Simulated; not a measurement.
# AlAs: biaxial against axial strain, part 2 of 2

The task, for AlAs: map the energy over biaxial and axial strain.

DFT PBE, scalar-relativistic, plane waves, PAW. The steps go on from the part before.

### Step 17. p = 0.000, q = -0.025

File input.yaml:

```yaml
crystal:
  lattice:
    - [0.0, 2.8304, 2.75964]
    - [2.8304, 0.0, 2.75964]
    - [2.8304, 2.8304, 0.0]
  atoms:
    - { symbol: Al, position: [0.0, 0.0, 0.0] }
    - { symbol: As, position: [0.75, 0.75, 0.75] }
basis:
  ecutwfc: 420
kpoints:
  mp_grid: { grid: [8, 8, 8] }
hamiltonian:
  xc: pbe
scf:
  occupations: { method: gaussian, width: 0.05 }
output:
  forces: true
  stress: true
  eigenvalues: true
```

Log, cut to the lines that bear on the results:

```text
[...]
SCF converged after 6 iterations
Free energy (F): -5394.573063 eV
[...]
E sigma→0 (E₀):  -5394.573063 eV
Fermi energy:    7.348161 eV
[...]
--- Forces (eV/Å), atoms counted from 1 ---
  atom   1  Al    -0.00000000     0.00000000     0.00000000
  atom   2  As     0.00000000    -0.00000000    -0.00000000
[...]
--- Stress (GPa, compression-positive) ---
        4.228252       0.000000      -0.000000
        0.000000       4.228252       0.000000
       -0.000000       0.000000       5.490948
  P = ⅓ Tr σ = 4.6492 GPa (46.492 kbar)
--- Band table (eV; the first three rows and the last of 59) ---
  k-point 0: bands = ["-27.7216", "-27.7187", "-27.7187", "-27.7098", "-27.7064", "-5.3586", "6.6089", "6.6089", "6.7291", "8.8997", "10.9734", "11.0122", "11.0122"]
[...]
```

Run time: 2.1 s. Hardware: 1 thread of an Arm CPU, shared host; peak memory 0.31 GiB.

### Step 18. p = 0.000, q = 0.025

input.yaml, as its differences from that of step 17:

```diff
@@ -2,4 +2,4 @@
   lattice:
-    - [0.0, 2.8304, 2.75964]
-    - [2.8304, 0.0, 2.75964]
+    - [0.0, 2.8304, 2.90116]
+    - [2.8304, 0.0, 2.90116]
     - [2.8304, 2.8304, 0.0]
```

Log, cut to the lines that bear on the results:

```text
[...]
SCF converged after 6 iterations
Free energy (F): -5394.609917 eV
[...]
E sigma→0 (E₀):  -5394.609917 eV
Fermi energy:    6.845585 eV
[...]
--- Forces (eV/Å), atoms counted from 1 ---
  atom   1  Al     0.00000000    -0.00000000     0.00000000
  atom   2  As    -0.00000000    -0.00000000    -0.00000000
[...]
--- Stress (GPa, compression-positive) ---
        1.211938       0.000000      -0.000000
        0.000000       1.211938      -0.000000
       -0.000000      -0.000000      -0.212276
  P = ⅓ Tr σ = 0.7372 GPa (7.372 kbar)
--- Band table (eV; the first three rows and the last of 59) ---
  k-point 0: bands = ["-28.2701", "-28.2701", "-28.2673", "-28.2611", "-28.2577", "-5.6264", "6.0179", "6.1425", "6.1425", "7.9553", "10.3501", "10.3501", "10.3903"]
[...]
```

It took 2.4 s on 1 thread of an Arm CPU, shared host; peak memory 0.32 GiB.

### Step 19. p = 0.025, q = -0.050

input.yaml, as its differences from that of step 18:

```diff
@@ -2,5 +2,5 @@
   lattice:
-    - [0.0, 2.8304, 2.90116]
-    - [2.8304, 0.0, 2.90116]
-    - [2.8304, 2.8304, 0.0]
+    - [0.0, 2.90116, 2.68888]
+    - [2.90116, 0.0, 2.68888]
+    - [2.90116, 2.90116, 0.0]
   atoms:
```

Log, cut to the lines that bear on the results:

```text
[...]
SCF converged after 6 iterations
Free energy (F): -5394.574041 eV
[...]
E sigma→0 (E₀):  -5394.574041 eV
Fermi energy:    7.116856 eV
[...]
--- Forces (eV/Å), atoms counted from 1 ---
  atom   1  Al    -0.00000000     0.00000000     0.00000000
  atom   2  As     0.00000000     0.00000000     0.00000000
[...]
--- Stress (GPa, compression-positive) ---
        1.413339       0.000000       0.000000
        0.000000       1.413339       0.000000
        0.000000       0.000000       4.845405
  P = ⅓ Tr σ = 2.5574 GPa (25.574 kbar)
--- Band table (eV; the first three rows and the last of 59) ---
  k-point 0: bands = ["-27.9802", "-27.9723", "-27.9723", "-27.9690", "-27.9598", "-5.4764", "6.2885", "6.2885", "6.6174", "8.4223", "10.6436", "10.7675", "10.7675"]
[...]
```

It took 2.5 s on 1 thread of an Arm CPU, shared host; peak memory 0.32 GiB.

### Step 20. At p = 0.025, q = 0.000

input.yaml, as its differences from that of step 19:

```diff
@@ -2,4 +2,4 @@
   lattice:
-    - [0.0, 2.90116, 2.68888]
-    - [2.90116, 0.0, 2.68888]
+    - [0.0, 2.90116, 2.8304]
+    - [2.90116, 0.0, 2.8304]
     - [2.90116, 2.90116, 0.0]
```

Log, cut to the lines that bear on the results:

```text
[...]
SCF converged after 6 iterations
Free energy (F): -5394.609372 eV
[...]
E sigma→0 (E₀):  -5394.609372 eV
Fermi energy:    6.603811 eV
[...]
--- Forces (eV/Å), atoms counted from 1 ---
  atom   1  Al    -0.00000000    -0.00000000     0.00000000
  atom   2  As     0.00000000     0.00000000     0.00000000
[...]
--- Stress (GPa, compression-positive) ---
       -1.344834       0.000000       0.000000
        0.000000      -1.344834       0.000000
        0.000000       0.000000      -0.048127
  P = ⅓ Tr σ = -0.9126 GPa (-9.126 kbar)
--- Band table (eV; the first three rows and the last of 59) ---
  k-point 0: bands = ["-28.5351", "-28.5326", "-28.5326", "-28.5260", "-28.5230", "-5.7551", "5.8021", "5.8021", "5.9156", "7.5039", "10.0313", "10.0739", "10.0739"]
[...]
```

Wall time 2.4 s (1 thread of an Arm CPU, shared host); peak memory 0.32 GiB.

### Step 21. Point p = 0.025, q = 0.050

input.yaml, as its differences from that of step 20:

```diff
@@ -2,4 +2,4 @@
   lattice:
-    - [0.0, 2.90116, 2.8304]
-    - [2.90116, 0.0, 2.8304]
+    - [0.0, 2.90116, 2.97192]
+    - [2.90116, 0.0, 2.97192]
     - [2.90116, 2.90116, 0.0]
```

Log, cut to the lines that bear on the results:

```text
Warning: RAYON_NUM_THREADS=1 ignored (pool sized by the plan → 1); use --threads N
[...]
[... 4 set-up lines as earlier in the session ...]
[...]
Crystal: 2 atoms, lattice volume = 50.028 Å³
Basis set: ecut = 420 eV, 949 PW (Γ), exchange–correlation on 60×60×60 points (8 copies of the dense FFT grid, shifted against one another)
Bands: 13, of which v1, the nominal top of the filled ones, is band 9 counted from 1 (8 counted from 0)
[... 1 set-up line as earlier in the session ...]
Space group: I-4m2 (ITA 119), of the structure as read, at distance tolerance 3.7e-5 Å
k-points: 59 of 512 (time reversal used)
[...]
SCF iter   1: F=—  HF=-5394.575530 eV  |F-HF|=—  |Δ(HF+E_count)|=         —  Δρ=2.05e-3  dr2=4.10e-3  ethr=1.77e-3  ⟨swp⟩=5.7  Hψ=4623  notcnv=0
[...]
SCF iter   6: F=-5394.574252 eV  HF=-5394.574252 eV  |F-HF|=1.09e-9  |Δ(HF+E_count)|=   1.83e-8  Δρ=1.67e-6  dr2=9.60e-10  ethr=2.07e-10  ⟨swp⟩=2.0  Hψ=2632  notcnv=0
[...]
SCF converged after 6 iterations
Free energy (F): -5394.574252 eV
[...]
E sigma→0 (E₀):  -5394.574252 eV
Fermi energy:    6.010657 eV
[...]
--- Forces (eV/Å), atoms counted from 1 ---
  atom   1  Al     0.00000000     0.00000000     0.00000000
  atom   2  As    -0.00000000     0.00000000     0.00000000
[...]
--- Stress (GPa, compression-positive) ---
       -3.214105       0.000000      -0.000000
        0.000000      -3.214105      -0.000000
       -0.000000      -0.000000      -4.611231
  P = ⅓ Tr σ = -3.6798 GPa (-36.798 kbar)
--- Band table (eV; the first three rows and the last of 59) ---
  k-point 0: bands = ["-29.0428", "-29.0428", "-29.0403", "-29.0361", "-29.0330", "-6.0033", "5.2645", "5.3813", "5.3813", "6.6387", "9.4636", "9.4636", "9.5073"]
[...]
```

Wall time 2.4 s (1 thread of an Arm CPU, shared host); peak memory 0.33 GiB.

### Step 22. p = 0.050, q = -0.025

input.yaml, as its differences from that of step 21:

```diff
@@ -2,5 +2,5 @@
   lattice:
-    - [0.0, 2.90116, 2.97192]
-    - [2.90116, 0.0, 2.97192]
-    - [2.90116, 2.90116, 0.0]
+    - [0.0, 2.97192, 2.75964]
+    - [2.97192, 0.0, 2.75964]
+    - [2.97192, 2.97192, 0.0]
   atoms:
```

Log, cut to the lines that bear on the results:

```text
Warning: RAYON_NUM_THREADS=1 ignored (pool sized by the plan → 1); use --threads N
[...]
[... 4 set-up lines as earlier in the session ...]
[...]
Crystal: 2 atoms, lattice volume = 48.748 Å³
Basis set: ecut = 420 eV, 941 PW (Γ), exchange–correlation on 60×60×60 points (8 copies of the dense FFT grid, shifted against one another)
Bands: 13, of which v1, the nominal top of the filled ones, is band 9 counted from 1 (8 counted from 0)
[... 2 set-up lines as earlier in the session ...]
k-points: 59 of 512 (time reversal used)
[...]
SCF iter   1: F=—  HF=-5394.574554 eV  |F-HF|=—  |Δ(HF+E_count)|=         —  Δρ=1.88e-3  dr2=3.28e-3  ethr=1.77e-3  ⟨swp⟩=5.6  Hψ=4605  notcnv=0
[...]
SCF iter   6: F=-5394.573539 eV  HF=-5394.573539 eV  |F-HF|=9.07e-10  |Δ(HF+E_count)|=   1.54e-8  Δρ=1.35e-6  dr2=6.15e-10  ethr=1.11e-10  ⟨swp⟩=2.0  Hψ=2597  notcnv=0
[...]
SCF converged after 6 iterations
Free energy (F): -5394.573539 eV
[...]
E sigma→0 (E₀):  -5394.573539 eV
Fermi energy:    6.395079 eV
[...]
--- Forces (eV/Å), atoms counted from 1 ---
  atom   1  Al    -0.00000000     0.00000000     0.00000000
  atom   2  As     0.00000000     0.00000000     0.00000000
[...]
--- Stress (GPa, compression-positive) ---
       -3.578520      -0.000000       0.000000
        0.000000      -3.578520       0.000000
       -0.000000       0.000000      -0.030427
  P = ⅓ Tr σ = -2.3958 GPa (-23.958 kbar)
--- Band table (eV; the first three rows and the last of 59) ---
  k-point 0: bands = ["-28.7751", "-28.7681", "-28.7681", "-28.7664", "-28.7582", "-5.8642", "5.5080", "5.5080", "5.8190", "7.0644", "9.7195", "9.8539", "9.8539"]
[...]
```

It took 2.4 s on 1 thread of an Arm CPU, shared host; peak memory 0.33 GiB.

### Step 23. Point p = 0.050, q = 0.025

input.yaml, as its differences from that of step 22:

```diff
@@ -2,4 +2,4 @@
   lattice:
-    - [0.0, 2.97192, 2.75964]
-    - [2.97192, 0.0, 2.75964]
+    - [0.0, 2.97192, 2.90116]
+    - [2.97192, 0.0, 2.90116]
     - [2.97192, 2.97192, 0.0]
```

Log, cut to the lines that bear on the results:

```text
[...]
SCF converged after 6 iterations
Free energy (F): -5394.541941 eV
[...]
E sigma→0 (E₀):  -5394.541941 eV
Fermi energy:    5.700805 eV
[...]
--- Forces (eV/Å), atoms counted from 1 ---
  atom   1  Al    -0.00000000    -0.00000000     0.00000000
  atom   2  As     0.00000000     0.00000000     0.00000000
[...]
--- Stress (GPa, compression-positive) ---
       -5.255828       0.000000      -0.000000
        0.000000      -5.255828       0.000000
        0.000000       0.000000      -3.976640
  P = ⅓ Tr σ = -4.8294 GPa (-48.294 kbar)
--- Band table (eV; the first three rows and the last of 59) ---
  k-point 0: bands = ["-29.2883", "-29.2860", "-29.2860", "-29.2813", "-29.2786", "-6.1231", "5.0696", "5.0696", "5.1762", "6.2254", "9.1696", "9.2152", "9.2152"]
[...]
```

Wall time 2.5 s (1 thread of an Arm CPU, shared host); peak memory 0.33 GiB.

### Step 24. Point p = -0.025, q = -0.025

input.yaml, as its differences from that of step 23:

```diff
@@ -2,5 +2,5 @@
   lattice:
-    - [0.0, 2.97192, 2.90116]
-    - [2.97192, 0.0, 2.90116]
-    - [2.97192, 2.97192, 0.0]
+    - [0.0, 2.75964, 2.75964]
+    - [2.75964, 0.0, 2.75964]
+    - [2.75964, 2.75964, 0.0]
   atoms:
```

Log, cut to the lines that bear on the results:

```text
[...]
SCF converged after 6 iterations
Free energy (F): -5394.480742 eV
[...]
E sigma→0 (E₀):  -5394.480742 eV
Fermi energy:    7.882333 eV
[...]
--- Forces (eV/Å), atoms counted from 1 ---
  atom   1  Al    -0.00000000     0.00000000    -0.00000000
  atom   2  As     0.00000000     0.00000000     0.00000000
[...]
--- Stress (GPa, compression-positive) ---
        9.517756      -0.000000      -0.000000
       -0.000000       9.517756       0.000000
       -0.000000       0.000000       9.517756
  P = ⅓ Tr σ = 9.5178 GPa (95.178 kbar)
--- Band table (eV; the first three rows and the last of 29) ---
  k-point 0: bands = ["-27.1441", "-27.1441", "-27.1441", "-27.1305", "-27.1305", "-5.0784", "7.2302", "7.2302", "7.2302", "9.8992", "11.6677", "11.6677", "11.6677"]
[...]
```

It took 1.2 s on 1 thread of an Arm CPU, shared host; peak memory 0.28 GiB.

### Step 25. p = -0.025, q = 0.025

input.yaml, as its differences from that of step 24:

```diff
@@ -2,4 +2,4 @@
   lattice:
-    - [0.0, 2.75964, 2.75964]
-    - [2.75964, 0.0, 2.75964]
+    - [0.0, 2.75964, 2.90116]
+    - [2.75964, 0.0, 2.90116]
     - [2.75964, 2.75964, 0.0]
```

Log, cut to the lines that bear on the results:

```text
[...]
SCF converged after 6 iterations
Free energy (F): -5394.562058 eV
[...]
E sigma→0 (E₀):  -5394.562058 eV
Fermi energy:    7.363620 eV
[...]
--- Forces (eV/Å), atoms counted from 1 ---
  atom   1  Al    -0.00000000     0.00000000     0.00000000
  atom   2  As     0.00000000    -0.00000000     0.00000000
[...]
--- Stress (GPa, compression-positive) ---
        5.640590       0.000000      -0.000000
        0.000000       5.640590       0.000000
       -0.000000       0.000000       2.658141
  P = ⅓ Tr σ = 4.6464 GPa (46.464 kbar)
--- Band table (eV; the first three rows and the last of 59) ---
  k-point 0: bands = ["-27.7126", "-27.7126", "-27.7064", "-27.7028", "-27.6952", "-5.3519", "6.4795", "6.7495", "6.7495", "8.8964", "10.9929", "10.9929", "11.0660"]
[...]
```

It took 2.1 s on 1 thread of an Arm CPU, shared host; peak memory 0.31 GiB.

### Step 26. At p = 0.025, q = -0.025

input.yaml, as its differences from that of step 25:

```diff
@@ -2,5 +2,5 @@
   lattice:
-    - [0.0, 2.75964, 2.90116]
-    - [2.75964, 0.0, 2.90116]
-    - [2.75964, 2.75964, 0.0]
+    - [0.0, 2.90116, 2.75964]
+    - [2.90116, 0.0, 2.75964]
+    - [2.90116, 2.90116, 0.0]
   atoms:
```

Log, cut to the lines that bear on the results:

```text
[...]
SCF converged after 6 iterations
Free energy (F): -5394.600808 eV
[...]
E sigma→0 (E₀):  -5394.600808 eV
Fermi energy:    6.853682 eV
[...]
--- Forces (eV/Å), atoms counted from 1 ---
  atom   1  Al    -0.00000000     0.00000000     0.00000000
  atom   2  As     0.00000000     0.00000000     0.00000000
[...]
--- Stress (GPa, compression-positive) ---
       -0.089480      -0.000000      -0.000000
        0.000000      -0.089480       0.000000
       -0.000000       0.000000       2.364908
  P = ⅓ Tr σ = 0.7286 GPa (7.286 kbar)
--- Band table (eV; the first three rows and the last of 59) ---
  k-point 0: bands = ["-28.2643", "-28.2591", "-28.2591", "-28.2542", "-28.2481", "-5.6198", "6.0365", "6.0365", "6.2596", "7.9555", "10.3252", "10.4093", "10.4093"]
[...]
```

Wall time 2.3 s (1 thread of an Arm CPU, shared host); peak memory 0.32 GiB.

### Step 27. p = 0.025, q = 0.025

input.yaml, as its differences from that of step 26:

```diff
@@ -2,4 +2,4 @@
   lattice:
-    - [0.0, 2.90116, 2.75964]
-    - [2.90116, 0.0, 2.75964]
+    - [0.0, 2.90116, 2.90116]
+    - [2.90116, 0.0, 2.90116]
     - [2.90116, 2.90116, 0.0]
```

Log, cut to the lines that bear on the results:

```text
Warning: RAYON_NUM_THREADS=1 ignored (pool sized by the plan → 1); use --threads N
[...]
[... 4 set-up lines as earlier in the session ...]
[...]
Crystal: 2 atoms, lattice volume = 48.837 Å³
Basis set: ecut = 420 eV, 941 PW (Γ), exchange–correlation on 60×60×60 points (8 copies of the dense FFT grid, shifted against one another)
Bands: 13, of which v1, the nominal top of the filled ones, is band 9 counted from 1 (8 counted from 0)
[... 1 set-up line as earlier in the session ...]
Space group: F-43m (ITA 216), of the structure as read, at distance tolerance 3.7e-5 Å
k-points: 29 of 512 (time reversal used)
[...]
SCF iter   1: F=—  HF=-5394.601291 eV  |F-HF|=—  |Δ(HF+E_count)|=         —  Δρ=1.94e-3  dr2=3.55e-3  ethr=1.77e-3  ⟨swp⟩=5.6  Hψ=2252  notcnv=0
[...]
SCF iter   6: F=-5394.600290 eV  HF=-5394.600290 eV  |F-HF|=1.31e-9  |Δ(HF+E_count)|=   1.27e-8  Δρ=1.51e-6  dr2=7.09e-10  ethr=1.50e-10  ⟨swp⟩=2.0  Hψ=1251  notcnv=0
[...]
SCF converged after 6 iterations
Free energy (F): -5394.600290 eV
[...]
E sigma→0 (E₀):  -5394.600290 eV
Fermi energy:    6.325725 eV
[...]
--- Forces (eV/Å), atoms counted from 1 ---
  atom   1  Al    -0.00000000     0.00000000    -0.00000000
  atom   2  As     0.00000000    -0.00000000     0.00000000
[...]
--- Stress (GPa, compression-positive) ---
       -2.378311       0.000000      -0.000000
        0.000000      -2.378311       0.000000
       -0.000000       0.000000      -2.378311
  P = ⅓ Tr σ = -2.3783 GPa (-23.783 kbar)
--- Band table (eV; the first three rows and the last of 29) ---
  k-point 0: bands = ["-28.7936", "-28.7936", "-28.7936", "-28.7854", "-28.7854", "-5.8828", "5.5842", "5.5842", "5.5842", "7.0654", "9.7593", "9.7593", "9.7593"]
[...]
```

Run time: 1.3 s. Hardware: 1 thread of an Arm CPU, shared host; peak memory 0.29 GiB.

### Step 28. All points together

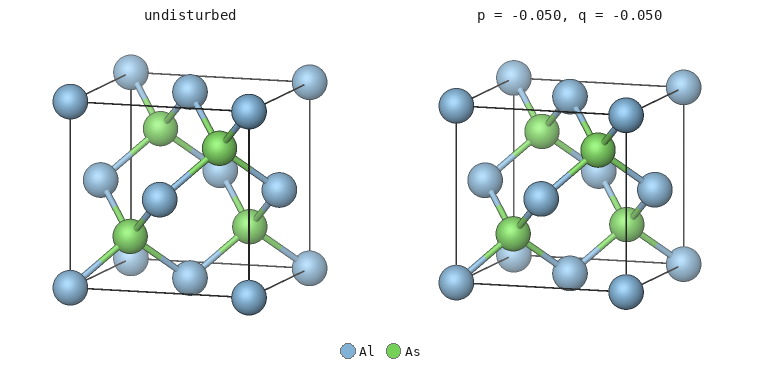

The undisturbed cell and the costliest point of the scan, at one scale, with neighbouring cells.

Energy above the undisturbed cell in meV/atom; points alike by symmetry are filled in, and a dash was not computed:

```csv
p \ q,-0.050,-0.025,0.000,0.025,0.050
-0.050,197.9,144.2,104.2,77.4,63.1
-0.025,98.5,60.4,34.3,19.8,16.3
0.000,39.0,14.3,0.0,-4.2,1.4
0.025,13.8,0.4,-3.9,0.6,13.7
0.050,17.9,14.0,18.1,29.8,49.0
```

Pressure in GPa:

| p \ q | -0.050 | -0.025 | 0.000 | 0.025 | 0.050 |
| --- | --- | --- | --- | --- | --- |
| -0.050 | 19.0 | 15.5 | 12.4 | 9.5 | 6.9 |
| -0.025 | 12.4 | 9.5 | 7.0 | 4.6 | 2.6 |
| 0.000 | 6.9 | 4.6 | 2.6 | 0.7 | -0.9 |
| 0.025 | 2.6 | 0.7 | -0.9 | -2.4 | -3.7 |
| 0.050 | -1.0 | -2.4 | -3.7 | -4.8 | -5.8 |

Gap on the mesh in eV:

```csv
p \ q,-0.050,-0.025,0.000,0.025,0.050
-0.050,1.14,1.10,1.07,1.03,0.99
-0.025,1.08,1.30,1.27,1.23,1.19
0.000,1.03,1.24,1.44,1.41,1.37
0.025,1.00,1.19,1.38,1.48,1.26
0.050,0.98,1.15,1.15,1.05,0.95
```

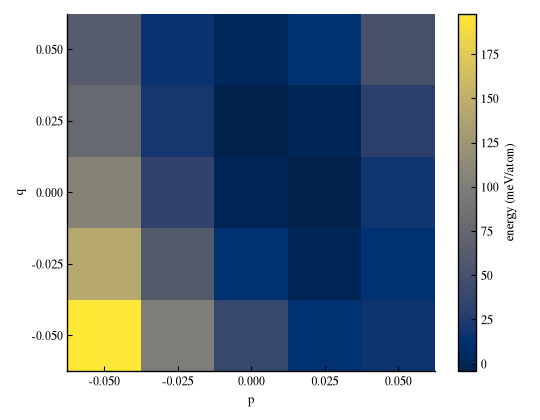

The energy map; blank cells were not computed.

### Step 29. Results

The summary covers parts 1 to 2.

| quantity | value |
| --- | --- |
| highest point | 197.9 meV/atom at (p, q) = (-0.050, -0.050) |
| lowest point away from the origin | -4.2 meV/atom at (0.000, 0.025) |

In words: Of the points run, the lowest is (0.000, 0.025), 4.2 meV/atom below the undisturbed cell, which was taken as given and not relaxed at this level. At |p| = |q| = 0.050, points where p and q have the same sign cost 123.5 meV/atom on average, those of opposite sign 40.5: stretching in the plane is cheaper with a contraction along z. The gap on the mesh runs from 0.95 to 1.48 eV over the map.
